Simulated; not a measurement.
**C: a listed cell, distorted in several ways**

A set of self-consistent runs on C under moves of single atoms, random distortions, further strains and shifts, swapped elements, distortions that keep the symmetry, to map its energy surface near the listed cell.

Program: an electronic-structure code. Level of theory: DFT PBEsol, scalar-relativistic, plane waves, PAW. These are calculated values, not measurements.

2 further runs of the same task are left out: 1 for a broken database entry, 1 set aside as unsound or not needed.

## 1. The structure to begin with

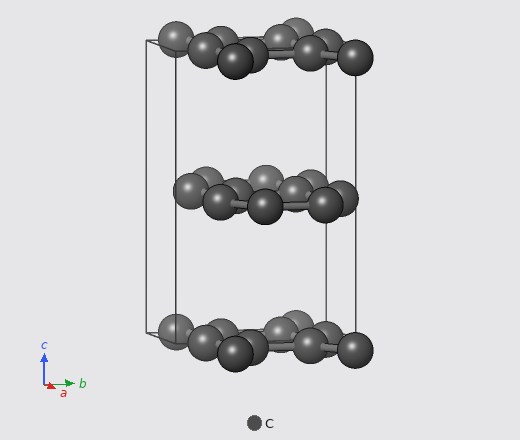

The starting structure, seen slightly off an axis (carbon dark grey). 2×1×1 cells are drawn. The cell drawn here is the conventional one.

Coordinates:

```cif
data_structure
_symmetry_space_group_name_H-M 'P 1'
_symmetry_Int_Tables_number 1
_cell_length_a 3.9665
_cell_length_b 3.5661
_cell_length_c 2.4560
_cell_angle_alpha 80.086
_cell_angle_beta 62.329
_cell_angle_gamma 37.586
_cell_volume 17.49
loop_
_atom_site_label
_atom_site_type_symbol
_atom_site_fract_x
_atom_site_fract_y
_atom_site_fract_z
_atom_site_occupancy
C1 C 0.16667 0.83333 0.16667 1
C2 C 0.83333 0.16667 0.83333 1
```

The structure comes from the Crystallography Open Database.

## 2. A change within a subgroup

Against the listed cell: strain xx, yy, zz, yz, xz, xy = -2.5, -2.7, -5.6, +0.0, +0.0, -1.1 %; atoms moved by 0.03 Å root mean square, at most 0.03 Å.

Input file input.yaml:

```yaml
crystal:
  lattice:
    - [-0.02433288, 2.06933703, 3.15960804]
    - [1.19677196, -0.01404832, 3.15960804]
    - [1.17243908, 2.05528871, 0.0]
  atoms:
    - { symbol: C, position: [0.1788070792, 0.8211929208, 0.1543785745] }
    - { symbol: C, position: [0.8211929208, 0.1788070792, 0.8456214255] }
basis:
  ecutwfc: 420
kpoints:
  mp_grid: { grid: [14, 14, 14] }
hamiltonian:
  xc: pbesol
scf:
  occupations: { method: gaussian, width: 0.02 }
output:
  forces: true
  stress: true
  eigenvalues: true
  populations: true
```

What it wrote (excerpt; [...] marks lines left out):

```text
Warning: RAYON_NUM_THREADS=1 ignored (pool sized by the plan → 1); use --threads N
[...]
Pseudopotentials: kind: paw
Pseudopotential: C, paw, valence charge 4, recommended cutoff 420 eV (normal), C.paw
Functional definition: PBEsol
[...]
Crystal: 2 atoms, lattice volume = 15.648 Å³
Basis set: ecut = 420 eV, 297 PW (Γ), exchange–correlation on 54×48×32 points (8 copies of the dense FFT grid, shifted against one another)
Bands: 8, of which v1, the nominal top of the filled ones, is band 4 counted from 1 (3 counted from 0)
Symmetry: 4 space group operations
Space group: C2/m (ITA 12), of the structure as read, at distance tolerance 2.5e-5 Å
k-points: 744 of 2744
[...]
SCF iter   1: F=—  HF=-493.143817 eV  |F-HF|=—  |Δ(HF+E_count)|=         —  Δρ=4.81e-3  dr2=3.30e-3  ethr=1.77e-3  ⟨swp⟩=5.0  Hψ=39821  notcnv=0
[...]
SCF iter   6: F=-493.143621 eV  HF=-493.143621 eV  |F-HF|=4.84e-11  |Δ(HF+E_count)|=   2.26e-9  Δρ=8.59e-7  dr2=7.68e-11  ethr=1.21e-10  ⟨swp⟩=2.0  Hψ=19357  notcnv=0
[...]
SCF converged after 6 iterations
Free energy (F): -493.143621 eV
[...]
E sigma→0 (E₀):  -493.143617 eV
Entropy (-TS):   -0.000008 eV (-0.004 meV/atom)
Fermi energy:    8.484948 eV
[...]
--- Forces (eV/Å), atoms counted from 1 ---
  atom   1  C      3.43876089    -0.14094492    -0.00000000
  atom   2  C     -3.43876089     0.14094492     0.00000000
[...]
--- Stress (GPa, compression-positive) ---
       41.831774       0.961004      -0.000000
        0.961008      43.826336      -0.000000
       -0.000000      -0.000000       4.587302
  P = ⅓ Tr σ = 30.0818 GPa (300.818 kbar)
--- Band table (eV; the first three rows and the last of 744) ---
  k-point 0: bands = ["-12.1131", "1.4626", "4.4335", "6.4540", "12.5500", "16.4031", "18.2706", "20.7978"]
[...]
--- Löwdin populations: 2 sites ---
  site symbol       q [e]
     0      C      3.9676
     1      C      3.9676
  spilling = 0.008098 (of n_electrons = 8.000000)
```

It took 8 s on 1 thread of an Arm CPU, shared host; peak memory 0.35 GiB.

Site by site:

```
atom  Löwdin electrons
  C1              3.97
  C2              3.97
```

## 3. A single atom displaced

What differs from the listed cell: atom 1 (C) moved by 0.04 Å.

Input file input.yaml:

```yaml
crystal:
  lattice:
    - [0.0, 2.127, 3.348]
    - [1.228, 0.0, 3.348]
    - [1.228, 2.127, 0.0]
  atoms:
    - { symbol: C, position: [0.1772482793, 0.8227517207, 0.1772482793] }
    - { symbol: C, position: [0.83333, 0.16667, 0.83333] }
basis:
  ecutwfc: 420
kpoints:
  mp_grid: { grid: [14, 14, 14] }
hamiltonian:
  xc: pbesol
scf:
  occupations: { method: gaussian, width: 0.02 }
output:
  forces: true
  stress: true
  eigenvalues: true
```

What it wrote (excerpt; [...] marks lines left out):

```text
Warning: RAYON_NUM_THREADS=1 ignored (pool sized by the plan → 1); use --threads N
[...]
[... 3 set-up lines as earlier in the session ...]
[...]
Crystal: 2 atoms, lattice volume = 17.490 Å³
Basis set: ecut = 420 eV, 333 PW (Γ), exchange–correlation on 54×48×36 points (8 copies of the dense FFT grid, shifted against one another)
Bands: 8, of which v1, the nominal top of the filled ones, is band 4 counted from 1 (3 counted from 0)
Symmetry: 8 space group operations
Space group: Fmmm (ITA 69), of the structure as read, at distance tolerance 2.6e-5 Å
k-points: 428 of 2744
[...]
SCF iter   1: F=—  HF=-493.319831 eV  |F-HF|=—  |Δ(HF+E_count)|=         —  Δρ=3.55e-3  dr2=1.52e-3  ethr=1.77e-3  ⟨swp⟩=4.9  Hψ=22859  notcnv=0
[...]
SCF iter   6: F=-493.320241 eV  HF=-493.320241 eV  |F-HF|=1.76e-11  |Δ(HF+E_count)|=  3.27e-10  Δρ=6.17e-7  dr2=3.58e-11  ethr=1.16e-11  ⟨swp⟩=1.5  Hψ=10494  notcnv=0
[...]
SCF converged after 6 iterations
Free energy (F): -493.320241 eV
[...]
E sigma→0 (E₀):  -493.320241 eV
Fermi energy:    7.142067 eV
[...]
--- Forces (eV/Å), atoms counted from 1 ---
  atom   1  C      0.00000000    -2.35283414     0.00000000
  atom   2  C      0.00000000     2.35283414     0.00000000
[...]
--- Stress (GPa, compression-positive) ---
        7.924900       0.000000       0.000000
        0.000000      -2.704839       0.000000
        0.000000       0.000000       1.752567
  P = ⅓ Tr σ = 2.3242 GPa (23.242 kbar)
--- Band table (eV; the first three rows and the last of 428) ---
  k-point 0: bands = ["-12.7034", "0.3705", "3.3783", "4.7332", "11.0344", "14.4902", "16.3680", "18.5390"]
[...]
```

Run time: 4.5 s. Hardware: 1 thread of an Arm CPU, shared host; peak memory 0.33 GiB.

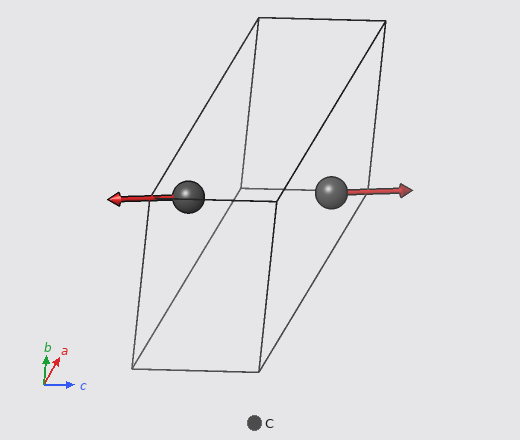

The distorted cell with the forces as red arrows; the longest stands for 2.35 eV/Å.

## 4. A change within a subgroup

Against the listed cell: strain xx, yy, zz, yz, xz, xy = +1.3, +2.2, +4.2, -0.2, +2.0, +1.0 %; atoms moved by 0.15 Å root mean square, at most 0.15 Å.

Input file input.yaml:

```yaml
crystal:
  lattice:
    - [0.08718777, 2.16837774, 3.48505563]
    - [1.31072752, 0.0052836, 3.5136782]
    - [1.26399529, 2.1864507, 0.02049743]
  atoms:
    - { symbol: C, position: [0.093181375, 0.8890626122, 0.2115067279] }
    - { symbol: C, position: [0.906818625, 0.1109373878, 0.7884932721] }
basis:
  ecutwfc: 420
kpoints:
  mp_grid: { grid: [14, 14, 14] }
hamiltonian:
  xc: pbesol
scf:
  occupations: { method: gaussian, width: 0.02 }
output:
  forces: true
  stress: true
  eigenvalues: true
  populations: true
```

What it wrote (excerpt; [...] marks lines left out):

```text
Warning: RAYON_NUM_THREADS=1 ignored (pool sized by the plan → 1); use --threads N
[...]
[... 3 set-up lines as earlier in the session ...]
[...]
Crystal: 2 atoms, lattice volume = 18.867 Å³
Basis set: ecut = 420 eV, 359 PW (Γ), exchange–correlation on 60×54×36 points (8 copies of the dense FFT grid, shifted against one another)
Bands: 8, of which v1, the nominal top of the filled ones, is band 4 counted from 1 (3 counted from 0)
Symmetry: 2 space group operations
Space group: P-1 (ITA 2), of the structure as read, at distance tolerance 2.7e-5 Å
k-points: 1376 of 2744
[...]
SCF iter   1: F=—  HF=-491.908582 eV  |F-HF|=—  |Δ(HF+E_count)|=         —  Δρ=8.11e-3  dr2=8.46e-3  ethr=1.77e-3  ⟨swp⟩=4.9  Hψ=74227  notcnv=0
[...]
SCF iter   6: F=-491.907709 eV  HF=-491.907709 eV  |F-HF|=1.02e-10  |Δ(HF+E_count)|=   1.13e-8  Δρ=1.89e-6  dr2=5.20e-10  ethr=3.46e-10  ⟨swp⟩=2.6  Hψ=38824  notcnv=0
[...]
SCF converged after 6 iterations
Free energy (F): -491.907709 eV
[...]
E sigma→0 (E₀):  -491.907629 eV
Entropy (-TS):   -0.000160 eV (-0.080 meV/atom)
Fermi energy:    6.308023 eV
[...]
--- Forces (eV/Å), atoms counted from 1 ---
  atom   1  C     -6.74654846     2.59582810     1.23434510
  atom   2  C      6.74654846    -2.59582810    -1.23434510
[...]
--- Stress (GPa, compression-positive) ---
        4.163371       5.158687       7.079188
        5.158676       6.853094      -2.761047
        7.079189      -2.761049      -0.832873
  P = ⅓ Tr σ = 3.3945 GPa (33.945 kbar)
--- Band table (eV; the first three rows and the last of 1376) ---
  k-point 0: bands = ["-13.1810", "-0.4384", "-0.3096", "7.5316", "9.8108", "9.8966", "17.5164", "17.5867"]
[...]
--- Löwdin populations: 2 sites ---
  site symbol       q [e]
     0      C      3.9630
     1      C      3.9630
  spilling = 0.009251 (of n_electrons = 8.000000)
```

Wall time 18 s (1 thread of an Arm CPU, shared host); peak memory 0.48 GiB.

Site by site:

| atom | Löwdin electrons |
| --- | --- |
| C1 | 3.96 |
| C2 | 3.96 |

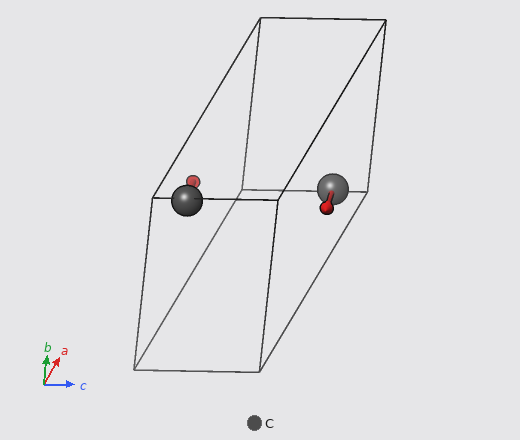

The distorted cell with the forces as red arrows; the longest stands for 7.33 eV/Å.

## 5. Random moves and strain, cell strained

What differs from the listed cell: strain xx, yy, zz, yz, xz, xy = +1.6, -1.7, +4.0, -0.6, +1.7, -0.3 %; atoms moved by 0.15 Å root mean square, at most 0.15 Å.

Input file input.yaml:

```yaml
crystal:
  lattice:
    - [0.05203176, 2.06918376, 3.46697352]
    - [1.30535292, -0.02432992, 3.50151496]
    - [1.24140996, 2.08663688, 0.00799648]
  atoms:
    - { symbol: C, position: [0.1870714338, 0.80824816, 0.1001801788] }
    - { symbol: C, position: [0.8129285662, 0.19175184, 0.8998198212] }
basis:
  ecutwfc: 420
kpoints:
  mp_grid: { grid: [14, 14, 14] }
hamiltonian:
  xc: pbesol
scf:
  occupations: { method: gaussian, width: 0.02 }
output:
  forces: true
  stress: true
  eigenvalues: true
```

What it wrote (excerpt; [...] marks lines left out):

```text
Warning: RAYON_NUM_THREADS=1 ignored (pool sized by the plan → 1); use --threads N
[...]
[... 3 set-up lines as earlier in the session ...]
[...]
Crystal: 2 atoms, lattice volume = 18.141 Å³
Basis set: ecut = 420 eV, 339 PW (Γ), exchange–correlation on 54×50×36 points (8 copies of the dense FFT grid, shifted against one another)
Bands: 8, of which v1, the nominal top of the filled ones, is band 4 counted from 1 (3 counted from 0)
[... 1 set-up line as earlier in the session ...]
Space group: P-1 (ITA 2), of the structure as read, at distance tolerance 2.6e-5 Å
k-points: 1376 of 2744
[...]
SCF iter   1: F=—  HF=-491.438924 eV  |F-HF|=—  |Δ(HF+E_count)|=         —  Δρ=1.14e-2  dr2=1.57e-2  ethr=1.77e-3  ⟨swp⟩=4.9  Hψ=74981  notcnv=0
[...]
SCF iter   6: F=-491.434898 eV  HF=-491.434898 eV  |F-HF|=3.81e-10  |Δ(HF+E_count)|=   1.83e-8  Δρ=3.02e-6  dr2=6.95e-10  ethr=2.96e-10  ⟨swp⟩=2.7  Hψ=38248  notcnv=0
[...]
SCF converged after 6 iterations
Free energy (F): -491.434898 eV
[...]
E sigma→0 (E₀):  -491.434882 eV
Entropy (-TS):   -0.000032 eV (-0.016 meV/atom)
Fermi energy:    6.932926 eV
[...]
--- Forces (eV/Å), atoms counted from 1 ---
  atom   1  C      4.29707533     9.80810134     0.24125049
  atom   2  C     -4.29707533    -9.80810134    -0.24125049
[...]
--- Stress (GPa, compression-positive) ---
        9.281946     -18.991109      -1.079641
      -18.991094      91.930174      -3.689406
       -1.079643      -3.689402      -0.048890
  P = ⅓ Tr σ = 33.7211 GPa (337.211 kbar)
--- Band table (eV; the first three rows and the last of 1376) ---
  k-point 0: bands = ["-13.2692", "-0.5769", "-0.5211", "8.5621", "9.3349", "10.4915", "18.7091", "18.7529"]
[...]
```

Wall time 11 s (1 thread of an Arm CPU, shared host); peak memory 0.49 GiB.

(Continued in part 2 of 2.)
